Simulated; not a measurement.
Run report: W, single-point calculation

System: W (slab, 6 atoms in the cell).
Method: DFT PBEsol, scalar-relativistic, plane waves, PAW, PAW set soft_1, no spin polarisation.

The structure derives from an entry of the Crystallography Open Database. Figures and captions count atoms from 1; the log counts them from 0 in places.

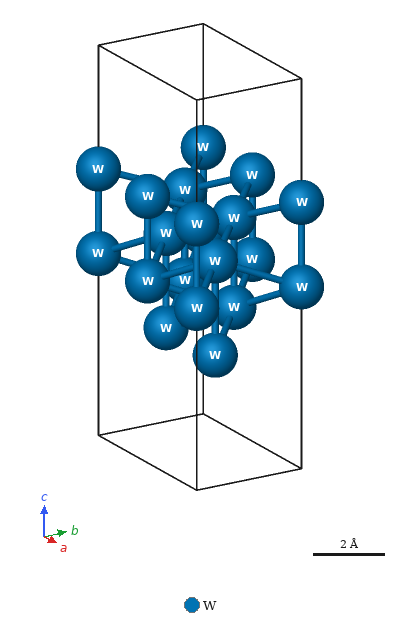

*The structure (ball-and-stick view of the 2 × 1 repeat of the cell, with the vacuum cut short, seen slightly off an axis). An atom can appear more than once, as a periodic image.*

Near neighbours in the periodic cell (some may lie outside the picture): W has 4 W at 2.44 to 2.73 Å; W has 7 W at 2.44 to 2.73 Å.

### Input file
```yaml
crystal:
  lattice:
    - [4.4611858937, 0.0, 0.0]
    - [-2.2305929468, 3.8635003149, 0.0]
    - [0.0, 0.0, 20.907439836]
  atoms:
    - { symbol: W, position: [0.6666666667, 0.3333333333, 0.1913194552] }
    - { symbol: W, position: [0.3333333333, 0.6666666667, 0.2348750395] }
    - { symbol: W, position: [0.0, 0.0, 0.2784306238] }
    - { symbol: W, position: [0.6666666667, 0.3333333333, 0.3213647026] }
    - { symbol: W, position: [0.3333333333, 0.6666666667, 0.358676775] }
    - { symbol: W, position: [0.0, 0.0, 0.3949522228] }
basis:
  ecutwfc: 420
kpoints:
  mp_grid: { grid: [6, 6, 1] }
hamiltonian:
  xc: pbesol
  pseudopotentials: { kind: paw, paw: { folder: soft_1 } }
scf:
  occupations: { method: gaussian, width: 0.1 }
output:
  forces: true
  eigenvalues: true
efield:
  axis: 3
  dipole_correction: true
  ramp_width: 0.04
```

Hardware: 2 threads of Arm Neoverse N1, 98 GiB of memory available, shared host.

Run as:
```bash
dft run input.yaml --threads 2 --pin off --max-ram 6144MiB --backend cpu --events-out ev --progress --plain --runs-dir out
```

### Output
```
Warning: [file] the record states the generating functional pbe (its physics header spells it `PBE`), which answers neither for hamiltonian.xc's functional nor for the pbesol family's — results may be inconsistent (PPs are generated against a specific XC)
Engine: dft, aarch64-unknown-linux-gnu
Pseudopotentials: kind: paw
Pseudopotential: W, paw, valence charge 14, recommended cutoff 420 eV (normal), [file]
Functional definition: PBEsol
  exchange = pbesol_x
  correlation = pbesol_c
Crystal: 6 atoms, lattice volume = 360.356 Å³
Basis set: ecut = 420 eV, 7035 PW (Γ), exchange–correlation on 60×60×288 points (8 copies of the dense FFT grid, shifted against one another)
Bands: 51, of which v1, the nominal top of the filled ones, is band 42 counted from 1 (41 counted from 0)
Symmetry: 6 space group operations
Space group: P3m1 (ITA 156), of the structure as read, at distance tolerance 7.1e-5 Å
k-points: 7 of 36 (time reversal used)
Non-local potential: W, projectors of the file, l = 0: 3, l = 1: 2, l = 2: 2, l = 3: 1
PAW form: soft (Blöchl's): semilocal exchange-correlation on the pseudo side does not see the compensation charge
PAW frozen core: W, regenerated for the run's functional, and the local potential with it (the file was generated under x = pbe(κ = 0.804, μ = 0.2195149727645171), c = pbe(β = 0.06672455060314922))
PAW one-centre angular grid: W, 590 points (default); XC on 64 Gauss nodes
Initial density: superposition of atomic densities (neutral atoms: chi_scale 0, normalization atom)
Initial wavefunctions: pseudopotential atomic-orbital guess
Functional: x = pbesol(κ = 0.804, μ = 0.12345679012345678), c = pbesol(β = 0.046)
SCF iter   1: F=—  HF=-61541.835632 eV  |F-HF|=—  |Δ(HF+E_count)|=         —  Δρ=4.30e-2  dr2=3.67e1  ethr=3.10e-3  p=0.000 e·Å  D=5.80e-7 V/Å  ΔV_dip=-0.00 eV  dr2_dipole=8.71e-1  V_vac-E_F(+/−)=6.96/6.96 eV  ⟨swp⟩=10.4  Hψ=1792  notcnv=0
efield: sawtooth ramp at fractional position 0.7731 (placed from the atoms, in the widest stretch of the axis that holds none; the zero of the levels goes with the place), width 0.0400; the density the first Hamiltonian is built on has a dipole p = 0.000 e·Å; the dipole correction subtracts the counter field D = 5.80e-7 V/Å, which shifts the + side's vacuum level by -0.00 eV against the − side's; the planar-averaged density in the ramp window peaks in size at 1.5e-6 e/Å³
preconditioner: auto → LDOS  [metal: Δε(μ)=0.053 eV  Ē_g=4.934 eV  σ=0.100 eV  W_gap=0.29  n_scr=68 (ndim 8)  ℏωp=11.7 eV  f_vac=0.619  D(μ)=2.29/eV (n_scr^D=6)  β→1.0]
SCF iter   2: F=—  HF=-61559.977230 eV  |F-HF|=—  |Δ(HF+E_count)|=    1.81e1  Δρ=9.71e-2  dr2=4.53e2  ethr=3.10e-3  p=-0.347 e·Å  D=-1.74e-1 V/Å  ΔV_dip=3.64 eV  dr2_dipole=9.80e1  V_vac-E_F(+/−)=2.31/-1.33 eV  ⟨swp⟩=12.9  Hψ=2231  notcnv=0  defer=23  recentre
SCF iter   3: F=—  HF=-61537.991830 eV  |F-HF|=—  |Δ(HF+E_count)|=    2.20e1  Δρ=2.31e-2  dr2=1.17e1  ethr=3.10e-3  p=-0.025 e·Å  D=-1.25e-2 V/Å  ΔV_dip=0.26 eV  dr2_dipole=3.62e-1  V_vac-E_F(+/−)=6.29/6.04 eV  ⟨swp⟩=10.0  Hψ=1775  notcnv=0  defer=13
SCF iter   4: F=—  HF=-61536.563335 eV  |F-HF|=—  |Δ(HF+E_count)|=    1.43e0  Δρ=4.93e-3  dr2=2.83e-1  ethr=3.10e-3  p=0.145 e·Å  D=7.27e-2 V/Å  ΔV_dip=-1.52 eV  dr2_dipole=6.02e-3  V_vac-E_F(+/−)=4.62/6.14 eV  ⟨swp⟩=6.9  Hψ=868  notcnv=0  defer=18
SCF iter   5: F=—  HF=-61536.506840 eV  |F-HF|=—  |Δ(HF+E_count)|=   5.65e-2  Δρ=2.10e-3  dr2=9.11e-2  ethr=3.36e-4  p=0.044 e·Å  D=2.23e-2 V/Å  ΔV_dip=-0.47 eV  dr2_dipole=3.06e-3  V_vac-E_F(+/−)=4.48/4.94 eV  ⟨swp⟩=4.6  Hψ=808  notcnv=0  defer=19
SCF iter   6: F=—  HF=-61536.501276 eV  |F-HF|=—  |Δ(HF+E_count)|=   5.56e-3  Δρ=1.41e-3  dr2=1.79e-2  ethr=1.08e-4  p=-0.058 e·Å  D=-2.89e-2 V/Å  ΔV_dip=0.61 eV  dr2_dipole=5.07e-3  V_vac-E_F(+/−)=4.33/3.72 eV  ⟨swp⟩=2.1  Hψ=492  notcnv=0  defer=18
SCF iter   7: F=—  HF=-61536.499049 eV  |F-HF|=—  |Δ(HF+E_count)|=   2.23e-3  Δρ=3.88e-4  dr2=1.57e-3  ethr=2.13e-5  p=-0.065 e·Å  D=-3.26e-2 V/Å  ΔV_dip=0.68 eV  dr2_dipole=1.06e-3  V_vac-E_F(+/−)=4.25/3.57 eV  ⟨swp⟩=2.1  Hψ=510  notcnv=0  defer=18
SCF iter   8: F=—  HF=-61536.498626 eV  |F-HF|=—  |Δ(HF+E_count)|=   4.23e-4  Δρ=1.80e-4  dr2=5.91e-4  ethr=1.87e-6  p=-0.042 e·Å  D=-2.13e-2 V/Å  ΔV_dip=0.44 eV  dr2_dipole=2.97e-4  V_vac-E_F(+/−)=4.25/3.81 eV  ⟨swp⟩=3.3  Hψ=581  notcnv=0  defer=18
SCF iter   9: F=—  HF=-61536.498803 eV  |F-HF|=—  |Δ(HF+E_count)|=   1.77e-4  Δρ=7.07e-5  dr2=4.06e-5  ethr=7.04e-7  p=-0.031 e·Å  D=-1.56e-2 V/Å  ΔV_dip=0.33 eV  dr2_dipole=1.13e-6  V_vac-E_F(+/−)=4.25/3.93 eV  ⟨swp⟩=2.7  Hψ=465  notcnv=0  defer=18
SCF iter  10: F=—  HF=-61536.499220 eV  |F-HF|=—  |Δ(HF+E_count)|=   4.17e-4  Δρ=2.06e-5  dr2=1.63e-5  ethr=4.83e-8  p=-0.031 e·Å  D=-1.57e-2 V/Å  ΔV_dip=0.33 eV  dr2_dipole=4.08e-6  V_vac-E_F(+/−)=4.25/3.92 eV  ⟨swp⟩=3.0  Hψ=635  notcnv=0  defer=18
SCF iter  11: F=—  HF=-61536.499221 eV  |F-HF|=—  |Δ(HF+E_count)|=   2.50e-7  Δρ=1.27e-5  dr2=1.56e-6  ethr=1.94e-8  p=-0.031 e·Å  D=-1.57e-2 V/Å  ΔV_dip=0.33 eV  dr2_dipole=1.70e-7  V_vac-E_F(+/−)=4.25/3.92 eV  ⟨swp⟩=2.1  Hψ=415  notcnv=0  defer=18
SCF iter  12: F=—  HF=-61536.499221 eV  |F-HF|=—  |Δ(HF+E_count)|=   4.89e-7  Δρ=4.55e-6  dr2=2.19e-7  ethr=1.86e-9  p=-0.031 e·Å  D=-1.58e-2 V/Å  ΔV_dip=0.33 eV  dr2_dipole=3.22e-8  V_vac-E_F(+/−)=4.25/3.92 eV  ⟨swp⟩=2.4  Hψ=507  notcnv=0  defer=18
SCF iter  13: F=-61536.499221 eV  HF=-61536.499221 eV  |F-HF|=4.95e-8  |Δ(HF+E_count)|=   1.46e-7  Δρ=2.06e-6  dr2=4.35e-8  ethr=1.19e-10  p=-0.032 e·Å  D=-1.58e-2 V/Å  ΔV_dip=0.33 eV  dr2_dipole=2.46e-9  V_vac-E_F(+/−)=4.25/3.92 eV  ⟨swp⟩=20.4  Hψ=2187  notcnv=0
SCF 1 converged in 13 iterations: F = -61536.499221 eV  dr2 = 4.35e-8
  greatest PAW one-centre occupation: 0.999 electrons in one spin orbital (limit 2), on the W atom at site 4 (counted from 0), in its partial waves of l = 0
```

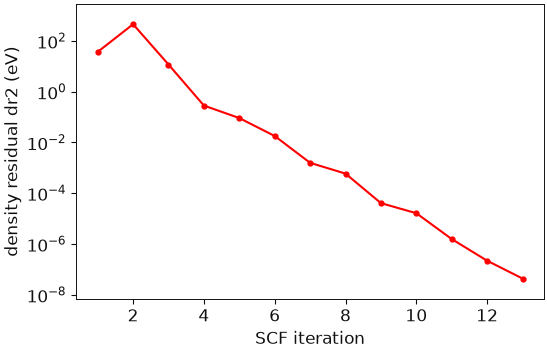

*Convergence of the self-consistent field: density residual dr2 against the SCF iteration.*

The residual comes down, with one marked jump up, by a factor of about 10, at step 2.

```
SCF converged after 13 iterations
Free energy (F): -61536.499221 eV
Harris-Foulkes:  -61536.499221 eV  (|F-HF|=4.95e-8)
Internal energy: -61536.443874 eV  (E = F + TS)
E sigma→0 (E₀):  -61536.471548 eV
Entropy (-TS):   -0.055347 eV (-9.225 meV/atom)
Fermi energy:    2.869669 eV
Dipole field:    D = -0.015876 V/Å  (p = -0.031617 e·Å, saw-weighted, corrected)
Work function:   Φ+ = 4.2490 eV   Φ− = 3.9171 eV
Levels:          The Fermi level and band energies are counted from a zero that moves with the ramp; work functions are not
--- Per-component energies (eV) ---
  E_band       = -2110.768938
  E_kinetic    = 2524.936758
  E_local      = -76106.702424  (includes V_loc(G=0)·N_el)
  E_nonlocal   = -131.855512
  E_hartree    = 36983.126531
  E_xc         = -1586.448556
  E_vxc        = -1374.818114  (∫ρ·V_xc dr)
  E_paw        = -50708.440873  (= ΣΔE_a)
  E_vpaw       = -988.690762  (= ΣTr[D̂ρ^β])
  E_aug_tail   = 0.000893  (compensation charges beyond the density's cutoff)
  E_efield     = 0.000251  (sawtooth field / dipole correction)
  E_vefield    = 0.097178  (∫n·V_field dr)
  E_ewald      = 27487.607911
  E_core_change = 1.331146  (= ΣΔE_core)
  E_smearing   = -0.055347  (= −TS)
  E_closure    = -0.000000  (closes the sum)
  Σ components = -61536.499221   (vs F -61536.499221, Δ=0.00e0)
--- Forces (eV/Å), atoms counted from 1 ---
  atom   1  W     -0.00000000     0.00000000     2.41017027
  atom   2  W      0.00000000    -0.00000000    -0.32212293
  atom   3  W      0.00000000    -0.00000000    -2.18303623
  atom   4  W     -0.00000000     0.00000000     0.03790944
  atom   5  W     -0.00000000     0.00000000    -0.06914447
  atom   6  W      0.00000000    -0.00000000     0.12613135
  max |Σ_I F_I| component: 9.26e-5 eV/Å
--- Band table (eV; the first three rows and the last of 7) ---
  k-point 0: bands = ["-71.0482", "-70.9736", "-70.9194", "-70.7851", "-70.7541", "-70.6384", "-35.7599", "-35.6010", "-35.6010", "-35.4804", "-35.4455", "-35.4455", "-35.3874", "-35.2630", "-35.2630", "-35.0310", "-35.0310", "-34.9971", "-34.6574", "-34.6510", "-34.6510", "-34.5472", "-34.5023", "-34.5023", "-5.4565", "-2.4688", "-2.1681", "-2.1681", "-0.3593", "-0.3593", "-0.0963", "0.0828", "0.2111", "0.2111", "0.7480", "0.8175", "0.8175", "1.6112", "1.6112", "1.8409", "1.8409", "1.9975", "2.6859", "4.4727", "4.4727", "4.6122", "4.6122", "4.6588", "5.2965", "5.2965", "5.6517"]
  k-point 1: bands = ["-71.0399", "-70.9718", "-70.9234", "-70.7813", "-70.7585", "-70.6443", "-35.7965", "-35.7123", "-35.6466", "-35.5175", "-35.4112", "-35.3782", "-35.3254", "-35.2393", "-35.2014", "-35.0144", "-35.0103", "-34.9642", "-34.7113", "-34.6503", "-34.6487", "-34.5557", "-34.5298", "-34.5009", "-5.0457", "-2.3948", "-2.0161", "-1.9318", "-0.8943", "-0.6593", "-0.4269", "-0.1181", "0.2394", "0.3021", "0.8748", "0.8801", "1.1908", "1.6061", "1.8204", "1.9760", "2.1139", "2.3592", "2.9730", "4.0010", "4.0917", "4.5083", "4.6140", "4.6988", "5.0385", "5.1267", "5.6773"]
  k-point 2: bands = ["-71.0211", "-70.9682", "-70.9331", "-70.7724", "-70.7677", "-70.6574", "-35.8692", "-35.8318", "-35.6363", "-35.5416", "-35.4172", "-35.3893", "-35.2044", "-35.1461", "-35.0988", "-35.0409", "-34.9688", "-34.9308", "-34.8211", "-34.6714", "-34.6482", "-34.5765", "-34.5179", "-34.4974", "-3.9683", "-2.2977", "-2.0955", "-1.3259", "-1.2726", "-1.0078", "-0.4076", "-0.0822", "0.1760", "0.2989", "0.6669", "0.7967", "0.9297", "1.5802", "1.7645", "2.5568", "2.6105", "2.7759", "2.8923", "3.4875", "4.0605", "4.2751", "4.4613", "4.5807", "4.9072", "4.9796", "5.5504"]
  k-point 6: bands = ["-71.0051", "-70.9641", "-70.9423", "-70.7759", "-70.7638", "-70.6692", "-35.9206", "-35.7629", "-35.6905", "-35.4946", "-35.4943", "-35.3680", "-35.2695", "-35.2038", "-35.1067", "-34.9594", "-34.9458", "-34.8779", "-34.7536", "-34.6961", "-34.6755", "-34.5532", "-34.5412", "-34.4882", "-2.5509", "-2.4760", "-2.3677", "-1.4988", "-1.3602", "-1.2958", "0.1234", "0.2910", "0.5032", "0.5888", "0.6732", "0.7485", "1.5291", "1.5841", "1.6829", "1.9524", "2.0123", "2.5533", "3.1041", "3.5941", "3.5948", "3.6193", "4.1458", "4.2811", "4.4108", "4.5059", "5.0356"]
```

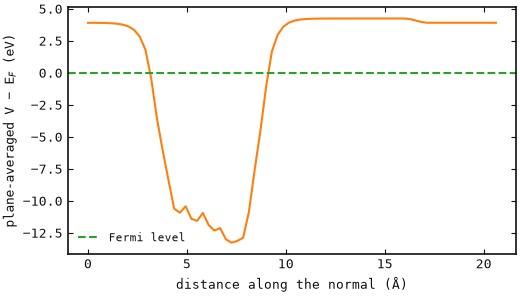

*Plane average of the electrostatic potential energy of an electron across the cell, from the Fermi level.*

The vacuum level lies 4.25 eV above the Fermi level on the upper side and 3.92 eV on the lower.

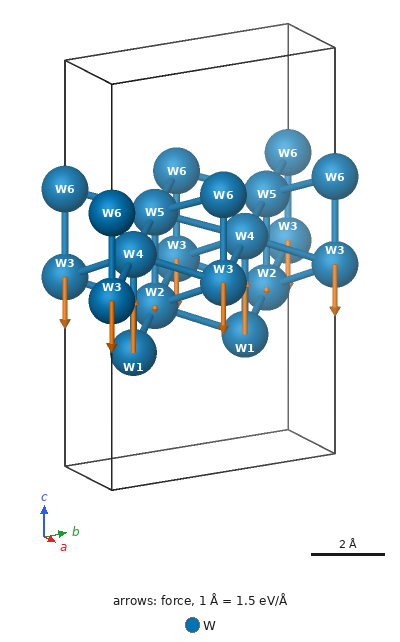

*Forces on the atoms as orange arrows (ball-and-stick view of the 1 × 2 repeat of the cell, with the vacuum cut short, seen slightly off an axis; atoms are numbered from 1 in the order of the input); the smallest are left out.*

The largest act on W1 (2.41 eV/Å); W3 (2.18 eV/Å). The geometry is not a stationary point of this energy.

### Summary

| quantity | value |
| --- | --- |
| outcome | converged |
| electrons treated | 84 |
| free energy | −61536.4992 eV |
| work function, top face | 4.25 eV |
| work function, bottom face | 3.92 eV |
| Fermi energy | 2.870 eV |
| gap on the k-point mesh | none (metallic) |
| work function (upper face) | 4.25 eV |
| largest force (length of the vector) | 2.410 eV/Å |
| wall time | 16 s (CPU time 32 s) |
| peak memory | 0.53 GiB |

### Remarks

Notes on the run: the PAW datasets were made with another functional. Spin–orbit coupling is left out, which matters for W.
